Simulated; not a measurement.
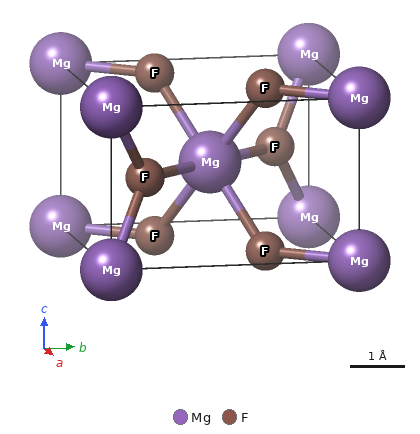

The input geometry (ball-and-stick view of the cell of the calculation, seen slightly off an axis). Near neighbours in the crystal (not all of them lie inside the picture): Mg has 6 F at 2.02 to 2.03 Å; F has 3 Mg at 2.02 to 2.03 Å.

Geometry relaxation of MgF2 (part 1 of 2)

System: MgF2 (6 atoms in the cell).
Method: DFT, PBE, PAW with the program's default frozen-core files, scalar-relativistic, no spin polarisation.

The structure derives from a Materials Project entry. It belongs to a series of runs on one base structure; here: reactant 2 relaxed, PAW files.

The program's output
```
Engine: dft, x86_64-unknown-linux-gnu
Pseudopotentials: kind: paw
Pseudopotential: Mg, paw, valence charge 10, recommended cutoff 420 eV (normal), Mg.paw
Pseudopotential: F, paw, valence charge 7, recommended cutoff 420 eV (normal), F.paw
Functional definition: PBE
  parameter kappa = 0.804
  parameter beta = 0.06672455060314922
  exchange = pbe_x(kappa = kappa, mu = beta*pi^2/3)
  correlation = pbe_c(beta = beta)
Crystal: 6 atoms, lattice volume = 67.997 Å³
Basis set: ecut = 420 eV, 1319 PW (Γ), exchange–correlation on 64×64×48 points (8 copies of the dense FFT grid, shifted against one another)
Bands: 30, of which v1, the nominal top of the filled ones, is band 24 counted from 1 (23 counted from 0)
Symmetry: 8 space group operations
Space group: Pnnm (ITA 58), of the structure as read, at distance tolerance 4.1e-5 Å
k-points: 45 of 200
Non-local potential: Mg, projectors of the file, l = 0: 3, l = 1: 2, l = 2: 1
Non-local potential: F, projectors of the file, l = 0: 2, l = 1: 2, l = 2: 1
PAW form: soft (Blöchl's): semilocal exchange-correlation on the pseudo side does not see the compensation charge
PAW one-centre angular grid: Mg, 110 points (default); XC on 64 Gauss nodes
PAW one-centre angular grid: F, 110 points (default); XC on 64 Gauss nodes
Initial density: superposition of atomic densities (neutral atoms: chi_scale 0, normalization atom), corrected by the library's trained network
Initial wavefunctions: pseudopotential atomic-orbital guess
Functional: x = pbe(κ = 0.804, μ = 0.2195149727645171), c = pbe(β = 0.06672455060314922)
SCF iter   1: F=—  HF=-7091.095372 eV  |F-HF|=—  |Δ(HF+E_count)|=         —  Δρ=6.95e-4  dr2=2.05e-4  ethr=1.77e-3  ⟨swp⟩=6.0  Hψ=6153  notcnv=0
preconditioner: auto → Resta (q_TF=auto, 2.574 Å⁻¹)  ε∞=2.7  [insulator: Δε(μ)=6.870 eV  Ē_g=19.301 eV  σ=0.020 eV  W_gap=1.00  n_scr=18 (ndim 8)  ℏωp=25.5 eV  f_vac=0.098  D(μ)=0.00/eV (n_scr^D=0)  ε∞_Penn≈2.7]
SCF iter   2: F=—  HF=-7091.095403 eV  |F-HF|=—  |Δ(HF+E_count)|=   3.03e-5  Δρ=3.88e-4  dr2=8.21e-5  ethr=4.28e-7  ⟨swp⟩=2.6  Hψ=2904  notcnv=0  defer=21
SCF iter   3: F=—  HF=-7091.095710 eV  |F-HF|=—  |Δ(HF+E_count)|=   3.08e-4  Δρ=1.85e-4  dr2=1.97e-5  ethr=1.71e-7  ⟨swp⟩=2.0  Hψ=2330  notcnv=0  defer=21
SCF iter   4: F=—  HF=-7091.095712 eV  |F-HF|=—  |Δ(HF+E_count)|=   1.56e-6  Δρ=5.83e-5  dr2=1.19e-6  ethr=4.11e-8  ⟨swp⟩=2.4  Hψ=1961  notcnv=0  defer=21
SCF iter   5: F=—  HF=-7091.095712 eV  |F-HF|=—  |Δ(HF+E_count)|=   3.33e-7  Δρ=3.52e-5  dr2=4.23e-7  ethr=2.47e-9  ⟨swp⟩=2.0  Hψ=2271  notcnv=0  defer=21
SCF iter   6: F=-7091.095713 eV  HF=-7091.095713 eV  |F-HF|=2.67e-10  |Δ(HF+E_count)|=   5.92e-7  Δρ=6.31e-6  dr2=1.20e-8  ethr=2.08e-10  ⟨swp⟩=6.2  Hψ=6029  notcnv=0
SCF 1 converged in 6 iterations: F = -7091.095713 eV  dr2 = 1.20e-8
  greatest PAW one-centre occupation: 1.000 electrons in one spin orbital (limit 2), on the Mg atom at site 1 (counted from 0), in its partial waves of l = 0
relax step   1: F+E_penalty+E_count = -7091.09571257 eV  Δ(F+E_penalty+E_count) = +0.000e0 eV  max|allowed force component| = 7.210e-2 eV/Å  Δτ_max = 0.0000 Å  P = -0.034 GPa  Ω = 67.997 Å³  (6 SCF iters, dr2 threshold 1.00e-7 eV, accepted)
Crystal: 6 atoms, lattice volume = 68.091 Å³
Basis set: ecut = 420 eV, 1315 PW (Γ), exchange–correlation on 64×64×48 points (8 copies of the dense FFT grid, shifted against one another)
Initial density: handed on by an earlier stage of this run
Initial wavefunctions: those handed on with the density
iter 1 solved again at ethr=1.08e-6 eV; its pass at ethr=3.10e-3 eV (dr2=5.18e-4 eV) is discarded
SCF iter   1: F=—  HF=-7091.099520 eV  |F-HF|=—  |Δ(HF+E_count)|=         —  Δρ=1.77e-3  dr2=5.27e-4  ethr=1.08e-6  ⟨swp⟩=2.3  Hψ=6691  notcnv=0
preconditioner: auto → Resta (q_TF=auto, 2.574 Å⁻¹)  ε∞=2.7  [insulator: Δε(μ)=6.864 eV  Ē_g=19.301 eV  σ=0.020 eV  W_gap=1.00  n_scr=18 (ndim 8)  ℏωp=25.5 eV  f_vac=0.103  D(μ)=0.00/eV (n_scr^D=0)  ε∞_Penn≈2.7]
SCF iter   2: F=—  HF=-7091.099542 eV  |F-HF|=—  |Δ(HF+E_count)|=   2.24e-5  Δρ=8.54e-4  dr2=1.22e-4  ethr=1.08e-6  ⟨swp⟩=2.0  Hψ=1988  notcnv=0
SCF iter   3: F=—  HF=-7091.099786 eV  |F-HF|=—  |Δ(HF+E_count)|=   2.44e-4  Δρ=9.60e-5  dr2=3.38e-6  ethr=2.54e-7  ⟨swp⟩=2.0  Hψ=1892  notcnv=0
SCF iter   4: F=—  HF=-7091.099789 eV  |F-HF|=—  |Δ(HF+E_count)|=   2.91e-6  Δρ=5.34e-5  dr2=1.02e-6  ethr=6.77e-10  ⟨swp⟩=6.9  Hψ=6170  notcnv=0
SCF iter   5: F=-7091.099789 eV  HF=-7091.099789 eV  |F-HF|=4.54e-8  |Δ(HF+E_count)|=   2.40e-7  Δρ=1.17e-5  dr2=2.55e-8  ethr=6.77e-10  ⟨swp⟩=5.0  Hψ=5315  notcnv=0
SCF 2 converged in 5 iterations: F = -7091.099789 eV  dr2 = 2.55e-8
relax step   2: F+E_penalty+E_count = -7091.09978870 eV  Δ(F+E_penalty+E_count) = -4.076e-3 eV  max|allowed force component| = 5.281e-2 eV/Å  Δτ_max = 0.0176 Å  P = -0.060 GPa  Ω = 68.091 Å³  energy of the carried Pulay correction = -3.766e-4 eV  (5 SCF iters, dr2 threshold 3.25e-7 eV, accepted)
Crystal: 6 atoms, lattice volume = 68.024 Å³
Basis set: ecut = 420 eV, 1303 PW (Γ), exchange–correlation on 64×64×48 points (8 copies of the dense FFT grid, shifted against one another)
iter 1 solved again at ethr=2.86e-5 eV; its pass at ethr=3.10e-3 eV (dr2=1.37e-2 eV) is discarded
SCF iter   1: F=—  HF=-7091.101830 eV  |F-HF|=—  |Δ(HF+E_count)|=         —  Δρ=8.99e-3  dr2=1.38e-2  ethr=2.86e-5  ⟨swp⟩=2.5  Hψ=7756  notcnv=0
preconditioner: auto → Resta (q_TF=auto, 2.574 Å⁻¹)  ε∞=2.7  [insulator: Δε(μ)=6.846 eV  Ē_g=19.316 eV  σ=0.020 eV  W_gap=1.00  n_scr=18 (ndim 8)  ℏωp=25.5 eV  f_vac=0.104  D(μ)=0.00/eV (n_scr^D=0)  ε∞_Penn≈2.7]
SCF iter   2: F=—  HF=-7091.102574 eV  |F-HF|=—  |Δ(HF+E_count)|=   7.44e-4  Δρ=4.31e-3  dr2=3.19e-3  ethr=2.86e-5  ⟨swp⟩=3.0  Hψ=2217  notcnv=0
SCF iter   3: F=—  HF=-7091.104037 eV  |F-HF|=—  |Δ(HF+E_count)|=   1.46e-3  Δρ=7.19e-4  dr2=1.70e-4  ethr=6.64e-6  ⟨swp⟩=2.1  Hψ=2185  notcnv=0
SCF iter   4: F=—  HF=-7091.104149 eV  |F-HF|=—  |Δ(HF+E_count)|=   1.13e-4  Δρ=2.64e-4  dr2=3.22e-5  ethr=3.54e-7  ⟨swp⟩=2.0  Hψ=2057  notcnv=0
SCF iter   5: F=—  HF=-7091.104157 eV  |F-HF|=—  |Δ(HF+E_count)|=   7.94e-6  Δρ=4.94e-5  dr2=1.30e-6  ethr=6.71e-8  ⟨swp⟩=2.0  Hψ=1887  notcnv=0
SCF iter   6: F=-7091.104158 eV  HF=-7091.104158 eV  |F-HF|=2.65e-8  |Δ(HF+E_count)|=   1.17e-6  Δρ=5.87e-6  dr2=2.16e-8  ethr=3.63e-10  ⟨swp⟩=6.1  Hψ=5524  notcnv=0
SCF 3 converged in 6 iterations: F = -7091.104158 eV  dr2 = 2.16e-8
relax step   3: F+E_penalty+E_count = -7091.10415849 eV  Δ(F+E_penalty+E_count) = -4.370e-3 eV  max|allowed force component| = 1.459e-2 eV/Å  Δτ_max = 0.0899 Å  P = +0.300 GPa  Ω = 68.024 Å³  energy of the carried Pulay correction = -1.051e-4 eV  (6 SCF iters, dr2 threshold 1.74e-7 eV, accepted)
Crystal: 6 atoms, lattice volume = 68.342 Å³
iter 1 solved again at ethr=1.40e-6 eV; its pass at ethr=3.10e-3 eV (dr2=6.71e-4 eV) is discarded
SCF iter   1: F=—  HF=-7091.108028 eV  |F-HF|=—  |Δ(HF+E_count)|=         —  Δρ=1.86e-3  dr2=6.99e-4  ethr=1.40e-6  ⟨swp⟩=2.2  Hψ=7999  notcnv=0
preconditioner: auto → Resta (q_TF=auto, 2.572 Å⁻¹)  ε∞=2.7  [insulator: Δε(μ)=6.834 eV  Ē_g=19.294 eV  σ=0.020 eV  W_gap=1.00  n_scr=18 (ndim 8)  ℏωp=25.4 eV  f_vac=0.108  D(μ)=0.00/eV (n_scr^D=0)  ε∞_Penn≈2.7]
SCF iter   2: F=—  HF=-7091.108457 eV  |F-HF|=—  |Δ(HF+E_count)|=   4.29e-4  Δρ=1.02e-3  dr2=2.43e-4  ethr=1.40e-6  ⟨swp⟩=1.1  Hψ=1353  notcnv=0
SCF iter   3: F=—  HF=-7091.108749 eV  |F-HF|=—  |Δ(HF+E_count)|=   2.92e-4  Δρ=8.39e-5  dr2=4.23e-6  ethr=5.06e-7  ⟨swp⟩=2.0  Hψ=2094  notcnv=0
SCF iter   4: F=-7091.108754 eV  HF=-7091.108753 eV  |F-HF|=2.44e-7  |Δ(HF+E_count)|=   4.70e-6  Δρ=3.24e-5  dr2=4.05e-7  ethr=1.25e-9  ⟨swp⟩=6.7  Hψ=6055  notcnv=0
SCF 4 converged in 4 iterations: F = -7091.108754 eV  dr2 = 4.05e-7
relax step   4: F+E_penalty+E_count = -7091.10875360 eV  Δ(F+E_penalty+E_count) = -4.595e-3 eV  max|allowed force component| = 8.800e-4 eV/Å  Δτ_max = 0.0065 Å  P = -0.139 GPa  Ω = 68.342 Å³  energy of the carried Pulay correction = -1.374e-3 eV  (4 SCF iters, dr2 threshold 6.00e-7 eV, accepted)
Crystal: 6 atoms, lattice volume = 68.241 Å³
iter 1 solved again at ethr=4.57e-8 eV; its pass at ethr=3.10e-3 eV (dr2=2.20e-5 eV) is discarded
SCF iter   1: F=—  HF=-7091.109219 eV  |F-HF|=—  |Δ(HF+E_count)|=         —  Δρ=2.76e-4  dr2=2.10e-5  ethr=4.57e-8  ⟨swp⟩=2.6  Hψ=6431  notcnv=0
preconditioner: auto → Resta (q_TF=auto, 2.573 Å⁻¹)  ε∞=2.7  [insulator: Δε(μ)=6.836 eV  Ē_g=19.302 eV  σ=0.020 eV  W_gap=1.00  n_scr=18 (ndim 8)  ℏωp=25.4 eV  f_vac=0.106  D(μ)=0.00/eV (n_scr^D=0)  ε∞_Penn≈2.7]
SCF iter   2: F=—  HF=-7091.109245 eV  |F-HF|=—  |Δ(HF+E_count)|=   2.59e-5  Δρ=1.38e-4  dr2=6.10e-6  ethr=4.37e-8  ⟨swp⟩=2.9  Hψ=2488  notcnv=0
SCF iter   3: F=—  HF=-7091.109245 eV  |F-HF|=—  |Δ(HF+E_count)|=   2.08e-7  Δρ=2.55e-5  dr2=3.90e-7  ethr=1.27e-8  ⟨swp⟩=3.0  Hψ=2480  notcnv=0
SCF iter   4: F=-7091.109245 eV  HF=-7091.109245 eV  |F-HF|=3.08e-8  |Δ(HF+E_count)|=   1.87e-8  Δρ=1.34e-5  dr2=6.45e-8  ethr=2.75e-10  ⟨swp⟩=5.0  Hψ=5426  notcnv=0
SCF 5 converged in 4 iterations: F = -7091.109245 eV  dr2 = 6.45e-8
relax step   5: F+E_penalty+E_count = -7091.10924546 eV  Δ(F+E_penalty+E_count) = -4.919e-4 eV  max|allowed force component| = 6.132e-4 eV/Å  Δτ_max = 0.0021 Å  P = +0.004 GPa  Ω = 68.241 Å³  energy of the carried Pulay correction = -9.727e-4 eV  (4 SCF iters, dr2 threshold 1.32e-7 eV, accepted)
Initial wavefunctions: pseudopotential atomic-orbital guess (no wavefunctions were taken with the density)
iter 1 solved again at ethr=4.95e-8 eV; its pass at ethr=3.10e-3 eV (dr2=2.37e-5 eV) is discarded
SCF iter   1: F=—  HF=-7091.110410 eV  |F-HF|=—  |Δ(HF+E_count)|=         —  Δρ=1.05e-4  dr2=8.40e-7  ethr=4.95e-8  ⟨swp⟩=3.7  Hψ=9808  notcnv=0
preconditioner: auto → Resta (q_TF=auto, 2.573 Å⁻¹)  ε∞=2.7  [insulator: Δε(μ)=6.837 eV  Ē_g=19.303 eV  σ=0.020 eV  W_gap=1.00  n_scr=18 (ndim 8)  ℏωp=25.4 eV  f_vac=0.107  D(μ)=0.00/eV (n_scr^D=0)  ε∞_Penn≈2.7]
SCF iter   2: F=—  HF=-7091.110456 eV  |F-HF|=—  |Δ(HF+E_count)|=   4.65e-5  Δρ=5.34e-5  dr2=2.21e-7  ethr=1.75e-9  ⟨swp⟩=2.0  Hψ=2425  notcnv=0
SCF iter   3: F=—  HF=-7091.110462 eV  |F-HF|=—  |Δ(HF+E_count)|=   6.34e-6  Δρ=4.00e-6  dr2=4.38e-9  ethr=4.61e-10  ⟨swp⟩=2.0  Hψ=2070  notcnv=0
SCF iter   4: F=—  HF=-7091.110462 eV  |F-HF|=—  |Δ(HF+E_count)|=   2.13e-9  Δρ=1.09e-6  dr2=5.17e-10  ethr=9.13e-12  ⟨swp⟩=2.0  Hψ=2068  notcnv=0
SCF iter   5: F=—  HF=-7091.110462 eV  |F-HF|=—  |Δ(HF+E_count)|=  7.76e-10  Δρ=4.88e-7  dr2=1.28e-10  ethr=1.08e-12  ⟨swp⟩=2.0  Hψ=2322  notcnv=0
SCF iter   6: F=-7091.110462 eV  HF=-7091.110462 eV  |F-HF|=5.46e-12  |Δ(HF+E_count)|=  7.09e-11  Δρ=1.51e-7  dr2=1.26e-11  ethr=1.00e-12  ⟨swp⟩=4.0  Hψ=4368  notcnv=0
SCF 6 converged in 6 iterations: F = -7091.110462 eV  dr2 = 1.26e-11
relax step   6: F+E_penalty+E_count = -7091.11046242 eV  Δ(F+E_penalty+E_count) = -1.217e-3 eV  max|allowed force component| = 6.035e-4 eV/Å  Δτ_max = 0.0000 Å  P = +0.042 GPa  Ω = 68.241 Å³  stress off target by 1.39e-1 GPa  SCF on the basis re-selected at this cell (its energy is not comparable with the rows above)  (6 SCF iters)
basis re-selected at this cell: Δ(F+E_penalty+E_count) = -1.217e-3 eV, ΔP = +0.038 GPa vs the last step (what re-selecting the basis moved, of the pressure what is left beyond the Pulay correction that the steps carried, after the strain that the cell walked since its last selection, with what the two solves' SCF thresholds leave and, on support functions, any second-order correction that the steps lacked; it is no measure of the basis error at this ecutwfc). This SCF's stress stands 1.39e-1 GPa from its target on what of the cell is left free (relax.cell.stress_tol is 5.00e-2 GPa) and its largest allowed force component is 6.03e-4 eV/Å (relax.f_tol is 5.00e-3 eV/Å): not within both, so this SCF does not close the relaxation
Crystal: 6 atoms, lattice volume = 68.269 Å³
iter 1 solved again at ethr=1.76e-8 eV; its pass at ethr=3.10e-3 eV (dr2=8.44e-6 eV) is discarded
SCF iter   1: F=—  HF=-7091.110375 eV  |F-HF|=—  |Δ(HF+E_count)|=         —  Δρ=2.00e-4  dr2=7.59e-6  ethr=1.76e-8  ⟨swp⟩=3.1  Hψ=7217  notcnv=0
preconditioner: auto → Resta (q_TF=auto, 2.573 Å⁻¹)  ε∞=2.7  [insulator: Δε(μ)=6.835 eV  Ē_g=19.300 eV  σ=0.020 eV  W_gap=1.00  n_scr=18 (ndim 8)  ℏωp=25.4 eV  f_vac=0.106  D(μ)=0.00/eV (n_scr^D=0)  ε∞_Penn≈2.7]
SCF iter   2: F=—  HF=-7091.110405 eV  |F-HF|=—  |Δ(HF+E_count)|=   3.02e-5  Δρ=1.05e-4  dr2=2.39e-6  ethr=1.58e-8  ⟨swp⟩=2.0  Hψ=2177  notcnv=0
SCF iter   3: F=—  HF=-7091.110407 eV  |F-HF|=—  |Δ(HF+E_count)|=   2.22e-6  Δρ=1.32e-5  dr2=8.69e-8  ethr=4.97e-9  ⟨swp⟩=3.0  Hψ=2602  notcnv=0
SCF iter   4: F=-7091.110407 eV  HF=-7091.110407 eV  |F-HF|=1.69e-8  |Δ(HF+E_count)|=   5.84e-8  Δρ=9.25e-6  dr2=3.05e-8  ethr=1.00e-10  ⟨swp⟩=4.6  Hψ=4781  notcnv=0
SCF 7 converged in 4 iterations: F = -7091.110407 eV  dr2 = 3.05e-8
relax step   7: F+E_penalty+E_count = -7091.11040747 eV  Δ(F+E_penalty+E_count) = +5.495e-5 eV  max|allowed force component| = 1.056e-4 eV/Å  Δτ_max = 0.0013 Å  P = +0.004 GPa  Ω = 68.269 Å³  energy of the carried Pulay correction = -1.144e-4 eV  (4 SCF iters, dr2 threshold 4.82e-8 eV, accepted)
iter 1 solved again at ethr=5.13e-8 eV; its pass at ethr=3.10e-3 eV (dr2=2.46e-5 eV) is discarded
SCF iter   1: F=—  HF=-7091.110438 eV  |F-HF|=—  |Δ(HF+E_count)|=         —  Δρ=2.43e-5  dr2=4.90e-8  ethr=5.13e-8  ⟨swp⟩=3.7  Hψ=9820  notcnv=0
preconditioner: auto → Resta (q_TF=auto, 2.573 Å⁻¹)  ε∞=2.7  [insulator: Δε(μ)=6.835 eV  Ē_g=19.299 eV  σ=0.020 eV  W_gap=1.00  n_scr=18 (ndim 8)  ℏωp=25.4 eV  f_vac=0.106  D(μ)=0.00/eV (n_scr^D=0)  ε∞_Penn≈2.7]
SCF iter   2: F=—  HF=-7091.110466 eV  |F-HF|=—  |Δ(HF+E_count)|=   2.87e-5  Δρ=1.14e-5  dr2=8.47e-9  ethr=1.02e-10  ⟨swp⟩=2.8  Hψ=2538  notcnv=0
SCF iter   3: F=—  HF=-7091.110467 eV  |F-HF|=—  |Δ(HF+E_count)|=   9.86e-7  Δρ=3.34e-6  dr2=1.17e-9  ethr=1.76e-11  ⟨swp⟩=2.2  Hψ=2091  notcnv=0
SCF iter   4: F=—  HF=-7091.110468 eV  |F-HF|=—  |Δ(HF+E_count)|=   8.47e-8  Δρ=4.05e-7  dr2=9.80e-11  ethr=2.45e-12  ⟨swp⟩=2.0  Hψ=2000  notcnv=0
SCF iter   5: F=-7091.110468 eV  HF=-7091.110468 eV  |F-HF|=1.98e-10  |Δ(HF+E_count)|=  7.09e-11  Δρ=2.29e-7  dr2=1.72e-11  ethr=1.00e-12  ⟨swp⟩=4.0  Hψ=4410  notcnv=0
SCF 8 converged in 5 iterations: F = -7091.110468 eV  dr2 = 1.72e-11
relax step   8: F+E_penalty+E_count = -7091.11046753 eV  Δ(F+E_penalty+E_count) = -6.006e-5 eV  max|allowed force component| = 1.078e-4 eV/Å  Δτ_max = 0.0000 Å  P = +0.006 GPa  Ω = 68.269 Å³  stress off target by 2.86e-2 GPa  SCF on the basis re-selected at this cell (its energy is not comparable with the rows above)  (5 SCF iters)
```

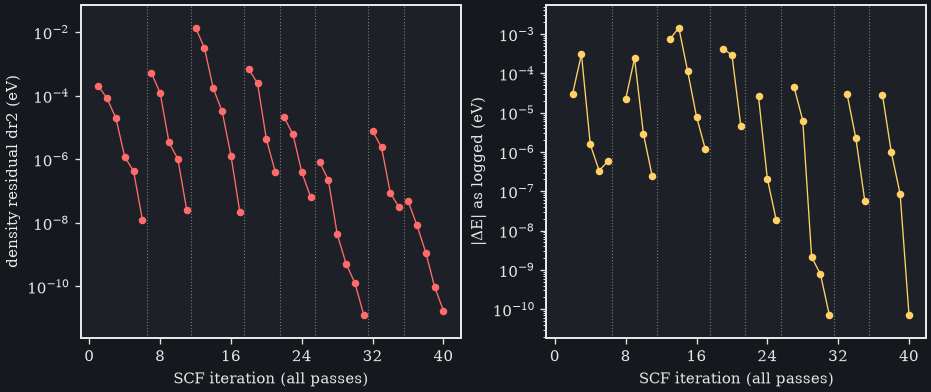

Convergence of the self-consistent field: density residual dr2 and size of the energy change against the SCF iteration. The dotted lines part the SCF passes of the relaxation: geometry steps, rejected trials and re-solves on a re-selected basis. The 8 passes take 4 to 6 iterations each, 40 in all.

Cost: the run behind this (6 atoms in its input) took 12 s of wall time on 2 threads of Intel Xeon Platinum 8488C (Sapphire Rapids), with a peak memory of 0.44 GiB. Command: `dft run input.yaml --threads 2 --pin off --max-ram 5120MiB --backend cpu --events-out ev --progress --plain --runs-dir out`. The host was shared with other jobs. The program was a development build.
